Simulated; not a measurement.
CuSiO$_{3}$: geometry relaxation (part 1 of 2)

CuSiO$_{3}$ (Pmma, 10 atoms in the cell), computed with DFT PBE+U+D3(BJ), scalar-relativistic, plane waves, PAW, Ueff = 4 eV on Cu d, spin-polarised.

The structure derives from a Materials Project entry. Figures and captions count atoms from 1; the log counts them from 0 in places.

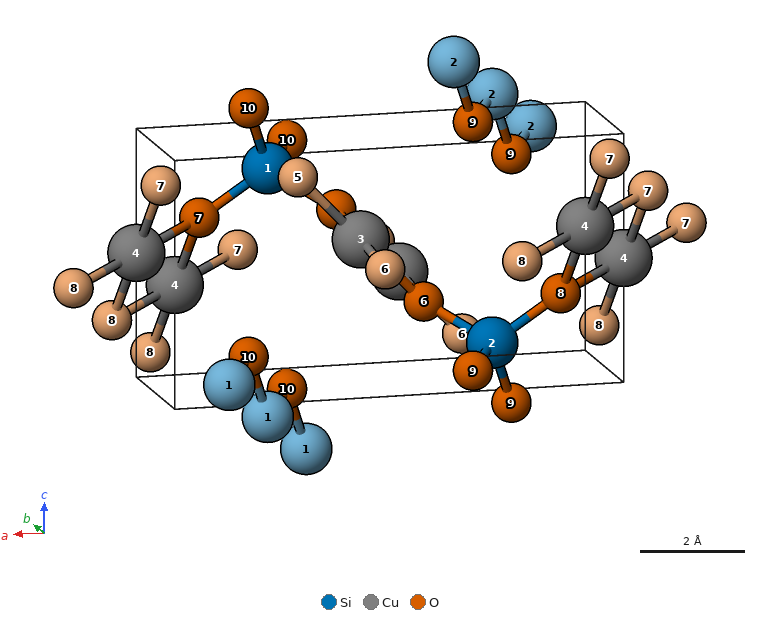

*The structure as given in the input (ball-and-stick view of the cell of the calculation, seen at an oblique angle; neighbours outside the cell are drawn fainter; atoms are numbered from 1 in the order of the input).*

Near neighbours in the crystal (not all of them lie inside the picture): Si has 4 O at 1.64 to 1.67 Å; Cu has 4 O at 1.93 Å; O has 2 Cu at 1.93 Å and 1 Si at 1.64 Å; O has 2 Si at 1.67 Å.

### The input
```yaml
crystal:
  lattice:
    - [8.958139, 0.0, 0.0]
    - [0.0, 2.860253, 0.0]
    - [0.0, 0.0, 4.918236]
  atoms:
    - { symbol: Si, position: [0.75, 0.5, 0.877859] }
    - { symbol: Si, position: [0.25, 0.5, 0.122141] }
    - { symbol: Cu, position: [0.5, 0.0, 0.5], spin: 0.75 }
    - { symbol: Cu, position: [0.0, 0.0, 0.5], spin: 0.75 }
    - { symbol: O, position: [0.597254, 0.5, 0.695657] }
    - { symbol: O, position: [0.402746, 0.5, 0.304343] }
    - { symbol: O, position: [0.902746, 0.5, 0.695657] }
    - { symbol: O, position: [0.097254, 0.5, 0.304343] }
    - { symbol: O, position: [0.25, 0.0, 0.945232] }
    - { symbol: O, position: [0.75, 0.0, 0.054768] }
basis:
  ecutwfc: 420
  ecutrho_ratio: 4
kpoints:
  mp_grid: { grid: [2, 6, 4] }
hamiltonian:
  xc: pbe
  hubbard: { sites: [{ species: Cu, l: d, u_eff: 4.0 }] }
  dispersion: d3bj
  pseudopotentials: { kind: paw, frozen_core: stored }
scf:
  occupations: { method: gaussian, width: 0.05 }
  lower_state_search: "off"
output:
  forces: true
  stress: true
  eigenvalues: true
  populations: true
magnetization:
  spin_polarized: true
relax:
  f_tol: 0.04
  max_steps: 40
  cell: { stress_tol: 0.4, fix: [volume] }
checkpoint:
  read: start.run
  write: ck
  compress: false
  write_wavefunctions: false
  write_every: 100000
```

Machine: 4 threads of Intel Xeon @ 2.90GHz (Ice Lake), 12 GiB of memory available, shared host.

Launched with:
```bash
dft run input.yaml --threads 4 --pin off --max-ram 10240MiB --backend cpu --events-out ev --progress --plain --runs-dir out
```

### Output
```
Warning: checkpoint.read: spin seed differs: saved 7517bd9c53eb…, current 599c9f26d436…; the loaded state replaces the seed-built initial guess (but the starting_ns of a DFT+U solve that opens without the state's occupation matrices), so the run may converge into the producing seed's basin, or, where the symmetry group that follows from this deck's starting moments and starting_ns does not hold the saved magnetisation, lose that magnetisation at its first build. Where atoms have moved since the state was saved, this difference can also decide whether moments are moved with them. A self-consistent run of this deck without the state starts from its starting moments and, under a DFT+U term, its starting_ns
Si: projections on atomic orbitals take those of the free atom [Ne] 3s2 3p2, of charge +0.00 (hamiltonian.pseudopotentials.projection_atoms); the dataset's partial waves leave at most 6.1e-8 of an orbital's norm unspanned inside its sphere
Cu: projections on atomic orbitals take those of the free atom [Ne] 3s2 3p6 3d10 4s1, of charge +0.00 (hamiltonian.pseudopotentials.projection_atoms); the dataset's partial waves leave at most 2.0e-6 of an orbital's norm unspanned inside its sphere
O: projections on atomic orbitals take those of the free atom [He] 2s2 2p4, of charge +0.00 (hamiltonian.pseudopotentials.projection_atoms); the dataset's partial waves leave at most 1.9e-8 of an orbital's norm unspanned inside its sphere
Engine: dft, x86_64-unknown-linux-gnu
Pseudopotentials: kind: paw
Pseudopotential: Si, paw, valence charge 4, recommended cutoff 420 eV (normal), Si.paw
Pseudopotential: Cu, paw, valence charge 19, recommended cutoff 420 eV (normal), Cu.paw
Pseudopotential: O, paw, valence charge 6, recommended cutoff 420 eV (normal), O.paw
Functional definition: PBE
  parameter kappa = 0.804
  parameter beta = 0.06672455060314922
  exchange = pbe_x(kappa = kappa, mu = beta*pi^2/3)
  correlation = pbe_c(beta = beta)
Crystal: 10 atoms, lattice volume = 126.018 Å³
Basis set: ecut = 420 eV, 2493 PW (Γ), exchange–correlation on 120×40×72 points (8 copies of the dense FFT grid, shifted against one another)
Bands: 52, of which v1, the nominal top of the filled ones, is band 41 counted from 1 (40 counted from 0)
Symmetry: 8 space group operations
Space group: Pmma (ITA 51), of the structure as read, at distance tolerance 5.0e-5 Å
Magnetic group: BNS 51.289 (UNI 387), of the structure as read, at distance tolerance 5.0e-5 Å
k-points: 24 of 48
Non-local potential: Si, projectors of the file, l = 0: 2, l = 1: 2, l = 2: 2
Non-local potential: Cu, projectors of the file, l = 0: 3, l = 1: 2, l = 2: 3, l = 3: 1
Non-local potential: O, projectors of the file, l = 0: 2, l = 1: 2, l = 2: 1
PAW form: soft (Blöchl's): semilocal exchange-correlation on the pseudo side does not see the compensation charge
PAW one-centre angular grid: Si, 110 points (default); XC on 64 Gauss nodes
PAW one-centre angular grid: Cu, 590 points (default); XC on 64 Gauss nodes
PAW one-centre angular grid: O, 110 points (default); XC on 64 Gauss nodes
Initial density: read from a saved state, or passed on in memory by an earlier SCF of this step, an earlier step, the calling program or the single point that the run made first
Starting moments: Σ|m| = 1.5 μB on 2 of 10 sites; this step starts from the density that it was given
Initial wavefunctions: pseudopotential atomic-orbital guess
Functional: x = pbe(κ = 0.804, μ = 0.2195149727645171), c = pbe(β = 0.06672455060314922)
iter 1 solved again at ethr=4.62e-7 eV; its pass at ethr=3.10e-3 eV (dr2=3.79e-4 eV) is discarded
SCF iter   1: F=—  HF=-17930.417750 eV  |F-HF|=—  |Δ(HF+E_count)|=         —  Δρ=1.42e-6 (↑9.21e-7 ↓1.42e-6)  dr2=4.46e-9  dr2_m=1.22e-10  M=2.000 μB ∫|m|=2.135 μB  β_m=0.30  ethr=4.62e-7  ⟨swp⟩=3.2  Hψ=16919  notcnv=0
eigensolver tolerance schedule: the retry pair's looser diagonalisation over-reported the residual by 84825.16 of it (diagonalisation noise at an unbounded share of the residual, at the tolerance the schedule requests for it); recorded, not acted on — ethr = c·dr2/N_el stays at c = 1.0e-1
preconditioner: auto → Resta (q_TF=auto, 2.540 Å⁻¹)  ε∞=4.6  [insulator: Δε(μ)=1.352 eV  Ē_g=14.098 eV  σ=0.050 eV  W_gap=1.00  n_scr=26 (ndim 8)  ℏωp=26.9 eV  f_vac=0.167  D(μ)=0.00/eV (n_scr^D=0)  ε∞_Penn≈4.6]
spin=Collinear: Resta preconditioning applied to the charge; magnetization (m = ρ↑ − ρ↓) channel mixes plain (no charge-response kernel on spin).
SCF iter   2: F=—  HF=-17930.417751 eV  |F-HF|=—  |Δ(HF+E_count)|=   1.85e-7  Δρ=2.57e-7 (↑1.44e-7 ↓2.57e-7)  dr2=3.93e-10  dr2_m=1.05e-11  M=2.000 μB ∫|m|=2.135 μB  β_m=0.31  ethr=5.44e-12  ⟨swp⟩=7.9  Hψ=10232  notcnv=0
SCF iter   3: F=-17930.417751 eV  HF=-17930.417751 eV  |F-HF|=1.24e-10  |Δ(HF+E_count)|=  6.91e-11  Δρ=1.10e-7 (↑9.68e-8 ↓1.10e-7)  dr2=1.37e-10  dr2_m=1.76e-12  M=2.000 μB ∫|m|=2.135 μB  ethr=1.00e-12  ⟨swp⟩=1.0  Hψ=5184  notcnv=0
SCF 1 converged in 3 iterations: F = -17930.417751 eV  dr2 = 1.37e-10
  greatest PAW one-centre occupation: 1.000 electrons in one spin orbital (limit 2), on the Cu atom at site 3 (counted from 0), in its partial waves of l = 0
relax step   1: F+E_penalty+E_count = -17930.41775062 eV  Δ(F+E_penalty+E_count) = +0.000e0 eV  max|allowed force component| = 1.367e-1 eV/Å  Δτ_max = 0.0000 Å  P = -1.859 GPa  Ω = 126.018 Å³  fix = [volume]  reactions: volume -1.859 GPa  (3 SCF iters, accepted)
Initial density: handed on by an earlier stage of this run
Initial wavefunctions: those handed on with the density
iter 1 solved again at ethr=1.85e-7 eV; its pass at ethr=3.10e-3 eV (dr2=1.52e-4 eV) is discarded
SCF iter   1: F=—  HF=-17930.418831 eV  |F-HF|=—  |Δ(HF+E_count)|=         —  Δρ=2.49e-4 (↑2.49e-4 ↓2.43e-4)  dr2=1.45e-4  dr2_m=6.42e-6  M=2.000 μB ∫|m|=2.135 μB  β_m=0.30  ethr=1.85e-7  ⟨swp⟩=3.0  Hψ=10779  notcnv=0
preconditioner: auto → Resta (q_TF=auto, 2.540 Å⁻¹)  ε∞=4.6  [insulator: Δε(μ)=1.354 eV  Ē_g=14.093 eV  σ=0.050 eV  W_gap=1.00  n_scr=26 (ndim 8)  ℏωp=26.9 eV  f_vac=0.166  D(μ)=0.00/eV (n_scr^D=0)  ε∞_Penn≈4.6]
spin=Collinear: Resta preconditioning applied to the charge; magnetization (m = ρ↑ − ρ↓) channel mixes plain (no charge-response kernel on spin).
SCF iter   2: F=—  HF=-17930.418823 eV  |F-HF|=—  |Δ(HF+E_count)|=   8.12e-6  Δρ=1.81e-4 (↑1.81e-4 ↓1.77e-4)  dr2=7.48e-5  dr2_m=3.39e-6  M=2.000 μB ∫|m|=2.135 μB  β_m=0.65  ethr=1.77e-7  ⟨swp⟩=1.0  Hψ=2496  notcnv=0
SCF iter   3: F=—  HF=-17930.418823 eV  |F-HF|=—  |Δ(HF+E_count)|=   6.36e-7  Δρ=6.82e-5 (↑4.99e-5 ↓6.82e-5)  dr2=1.05e-5  dr2_m=1.95e-7  M=2.000 μB ∫|m|=2.135 μB  β_m=0.53  ethr=9.13e-8  ⟨swp⟩=2.1  Hψ=3759  notcnv=0
iter 4 did not close the SCF: its close was put off for a magnetic moment that had not settled (scf_convergence_deferred on its scf_iter line)
SCF iter   4: F=-17930.418819 eV  HF=-17930.418819 eV  |F-HF|=1.95e-7  |Δ(HF+E_count)|=   3.46e-6  Δρ=2.72e-5 (↑1.12e-5 ↓2.72e-5)  dr2=9.53e-7  dr2_m=1.31e-7  M=2.000 μB ∫|m|=2.135 μB  β_m=0.56  ethr=1.22e-9  ⟨swp⟩=4.2  Hψ=10682  notcnv=0
SCF iter   5: F=-17930.418819 eV  HF=-17930.418819 eV  |F-HF|=6.34e-8  |Δ(HF+E_count)|=   1.73e-7  Δρ=1.16e-5 (↑5.86e-6 ↓1.16e-5)  dr2=1.91e-7  dr2_m=2.93e-8  M=2.000 μB ∫|m|=2.135 μB  ethr=1.16e-9  ⟨swp⟩=2.0  Hψ=7273  notcnv=0
SCF 2 converged in 5 iterations: F = -17930.418819 eV  dr2 = 1.91e-7
  greatest PAW one-centre occupation: 1.000 electrons in one spin orbital (limit 2), on the Cu atom at site 2 (counted from 0), in its partial waves of l = 0
relax step   2: F+E_penalty+E_count = -17930.41881931 eV  Δ(F+E_penalty+E_count) = -1.069e-3 eV  max|allowed force component| = 7.974e-2 eV/Å  Δτ_max = 0.0033 Å  P = -1.949 GPa  Ω = 126.018 Å³  energy of the carried Pulay correction = +8.993e-15 eV  fix = [volume]  reactions: volume -1.949 GPa  (5 SCF iters, dr2 threshold 1.00e-6 eV, accepted)
Basis set: ecut = 420 eV, 2501 PW (Γ), exchange–correlation on 120×40×72 points (8 copies of the dense FFT grid, shifted against one another)
iter 1 solved again at ethr=2.95e-7 eV; its pass at ethr=3.10e-3 eV (dr2=2.42e-4 eV) is discarded
SCF iter   1: F=—  HF=-17930.419403 eV  |F-HF|=—  |Δ(HF+E_count)|=         —  Δρ=2.93e-4 (↑2.87e-4 ↓2.93e-4)  dr2=2.39e-4  dr2_m=1.21e-5  M=2.000 μB ∫|m|=2.135 μB  β_m=0.30  ethr=2.95e-7  ⟨swp⟩=2.4  Hψ=10235  notcnv=0
preconditioner: auto → Resta (q_TF=auto, 2.540 Å⁻¹)  ε∞=4.6  [insulator: Δε(μ)=1.356 eV  Ē_g=14.091 eV  σ=0.050 eV  W_gap=1.00  n_scr=26 (ndim 8)  ℏωp=26.9 eV  f_vac=0.166  D(μ)=0.00/eV (n_scr^D=0)  ε∞_Penn≈4.6]
spin=Collinear: Resta preconditioning applied to the charge; magnetization (m = ρ↑ − ρ↓) channel mixes plain (no charge-response kernel on spin).
SCF iter   2: F=—  HF=-17930.419383 eV  |F-HF|=—  |Δ(HF+E_count)|=   1.97e-5  Δρ=2.09e-4 (↑2.07e-4 ↓2.09e-4)  dr2=1.14e-4  dr2_m=6.04e-6  M=2.000 μB ∫|m|=2.135 μB  β_m=0.60  ethr=2.91e-7  ⟨swp⟩=1.0  Hψ=2496  notcnv=0
SCF iter   3: F=—  HF=-17930.419383 eV  |F-HF|=—  |Δ(HF+E_count)|=   3.44e-7  Δρ=1.25e-4 (↑8.17e-5 ↓1.25e-4)  dr2=3.49e-5  dr2_m=1.07e-6  M=2.000 μB ∫|m|=2.135 μB  β_m=0.50  ethr=1.39e-7  ⟨swp⟩=2.0  Hψ=3760  notcnv=0
SCF iter   4: F=—  HF=-17930.419374 eV  |F-HF|=—  |Δ(HF+E_count)|=   9.14e-6  Δρ=4.04e-5 (↑1.42e-5 ↓4.04e-5)  dr2=1.49e-6  dr2_m=3.61e-7  M=2.000 μB ∫|m|=2.135 μB  β_m=0.62  ethr=4.26e-8  ⟨swp⟩=2.0  Hψ=4358  notcnv=0
SCF iter   5: F=—  HF=-17930.419375 eV  |F-HF|=—  |Δ(HF+E_count)|=   1.08e-6  Δρ=2.24e-5 (↑9.30e-6 ↓2.24e-5)  dr2=5.87e-7  dr2_m=1.07e-7  M=2.000 μB ∫|m|=2.135 μB  β_m=0.77  ethr=4.85e-10  ⟨swp⟩=5.9  Hψ=9879  notcnv=0
SCF iter   6: F=-17930.419375 eV  HF=-17930.419375 eV  |F-HF|=2.30e-9  |Δ(HF+E_count)|=   4.35e-7  Δρ=4.16e-6 (↑2.55e-6 ↓4.16e-6)  dr2=2.38e-8  dr2_m=4.19e-9  M=2.000 μB ∫|m|=2.135 μB  ethr=4.85e-10  ⟨swp⟩=4.8  Hψ=8609  notcnv=0
SCF 3 converged in 6 iterations: F = -17930.419375 eV  dr2 = 2.38e-8
relax step   3: F+E_penalty+E_count = -17930.41937541 eV  Δ(F+E_penalty+E_count) = -5.561e-4 eV  max|allowed force component| = 1.084e-2 eV/Å  Δτ_max = 0.0038 Å  P = -2.021 GPa  Ω = 126.018 Å³  energy of the carried Pulay correction = -7.888e-17 eV  fix = [volume]  reactions: volume -2.021 GPa  (6 SCF iters, dr2 threshold 3.97e-7 eV, accepted)
Initial wavefunctions: pseudopotential atomic-orbital guess (no wavefunctions were taken with the density)
iter 1 solved again at ethr=4.62e-7 eV; its pass at ethr=3.10e-3 eV (dr2=3.79e-4 eV) is discarded
SCF iter   1: F=—  HF=-17930.419180 eV  |F-HF|=—  |Δ(HF+E_count)|=         —  Δρ=2.38e-5 (↑2.38e-5 ↓2.11e-5)  dr2=9.00e-8  dr2_m=1.09e-8  M=2.000 μB ∫|m|=2.135 μB  β_m=0.30  ethr=4.62e-7  ⟨swp⟩=3.1  Hψ=16924  notcnv=0
eigensolver tolerance schedule: the retry pair's looser diagonalisation over-reported the residual by 4210.22 of it (diagonalisation noise at 1.69 of the residual, at the tolerance the schedule requests for it); recorded, not acted on — ethr = c·dr2/N_el stays at c = 1.0e-1
preconditioner: auto → Resta (q_TF=auto, 2.540 Å⁻¹)  ε∞=4.6  [insulator: Δε(μ)=1.352 eV  Ē_g=14.093 eV  σ=0.050 eV  W_gap=1.00  n_scr=26 (ndim 8)  ℏωp=26.9 eV  f_vac=0.166  D(μ)=0.00/eV (n_scr^D=0)  ε∞_Penn≈4.6]
spin=Collinear: Resta preconditioning applied to the charge; magnetization (m = ρ↑ − ρ↓) channel mixes plain (no charge-response kernel on spin).
SCF iter   2: F=—  HF=-17930.419209 eV  |F-HF|=—  |Δ(HF+E_count)|=   2.92e-5  Δρ=1.68e-5 (↑1.68e-5 ↓1.52e-5)  dr2=4.84e-8  dr2_m=7.74e-9  M=2.000 μB ∫|m|=2.135 μB  β_m=0.60  ethr=1.10e-10  ⟨swp⟩=2.5  Hψ=4448  notcnv=0
SCF iter   3: F=—  HF=-17930.419239 eV  |F-HF|=—  |Δ(HF+E_count)|=   2.97e-5  Δρ=5.50e-6 (↑5.50e-6 ↓5.26e-6)  dr2=1.09e-8  dr2_m=1.47e-9  M=2.000 μB ∫|m|=2.135 μB  β_m=0.70  ethr=5.90e-11  ⟨swp⟩=2.0  Hψ=3683  notcnv=0
SCF iter   4: F=-17930.419242 eV  HF=-17930.419242 eV  |F-HF|=1.41e-7  |Δ(HF+E_count)|=   3.22e-6  Δρ=1.46e-6 (↑1.11e-6 ↓1.46e-6)  dr2=1.05e-9  dr2_m=2.94e-10  M=2.000 μB ∫|m|=2.135 μB  ethr=7.80e-12  ⟨swp⟩=6.1  Hψ=8720  notcnv=0
SCF 4 converged in 4 iterations: F = -17930.419242 eV  dr2 = 1.05e-9
relax step   4: F+E_penalty+E_count = -17930.41924204 eV  Δ(F+E_penalty+E_count) = +1.334e-4 eV  max|allowed force component| = 1.092e-2 eV/Å  Δτ_max = 0.0000 Å  P = -2.020 GPa  Ω = 126.018 Å³  fix = [volume]  reactions: volume -2.020 GPa  stress off target by 3.93e-2 GPa on what of the cell is left free  SCF on the basis re-selected at this cell (its energy is not comparable with the rows above)  (4 SCF iters)
```

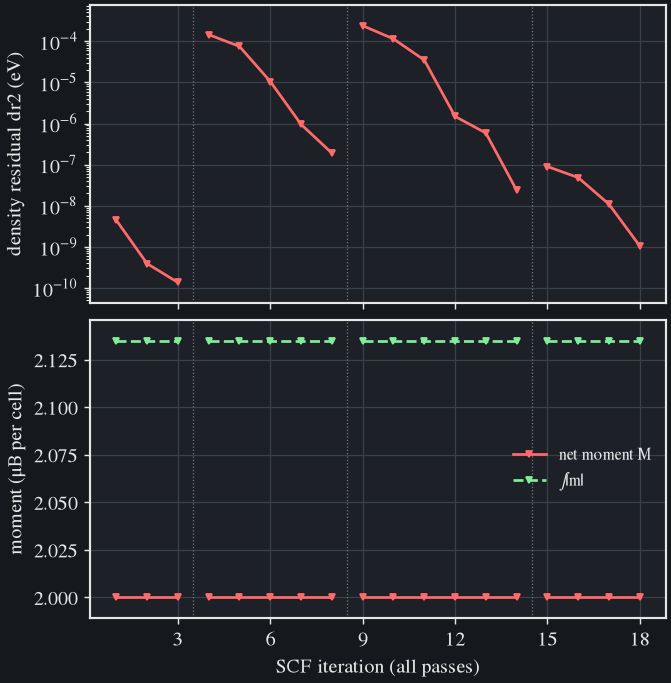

*Convergence of the self-consistent field: density residual dr2 and magnetic moment against the SCF iteration. The dotted lines part the SCF passes of the relaxation: geometry steps, rejected trials and re-solves on a re-selected basis.*

The passes take 3, 5, 6 and 4 iterations. The net moment stays at 2.0 μB per cell.

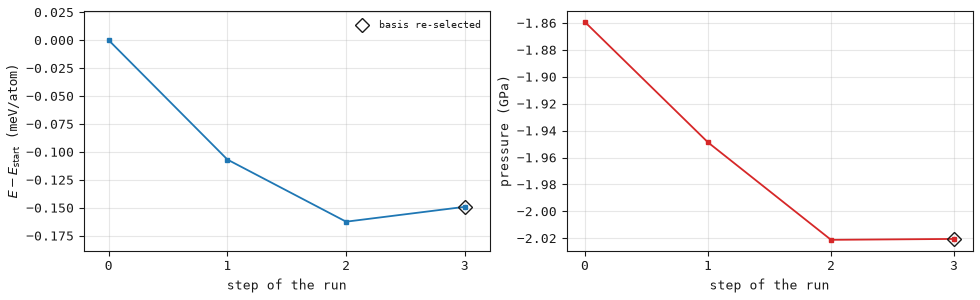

*Progress of the relaxation, step by step (the first geometry is step 0 here and step 1 in the log).*

The largest moves relative to the cell, 0.007 Å, are those of O9 and O10. Largest moves by element: O 0.007 Å, Si 0.005 Å. Cu stays in place. The space group stays Pmma (No. 51). Over 2 geometry steps the energy falls by 0.2 meV per atom. The largest force component goes from 0.14 to 0.011 eV/Å. The pressure goes from −1.86 to −2.02 GPa. A last SCF at the same geometry on a re-selected plane-wave basis shifts the energy by +0.0 meV per atom. (Atoms are counted from 1 in the order of the input.)

The PBE+U+D3(BJ) fixed-volume relaxation behind this (10 atoms in its input) took 26 s on 4 threads of Intel Xeon Platinum 8375C (Ice Lake). The machine was shared, so the time is rough. The program was a development build.
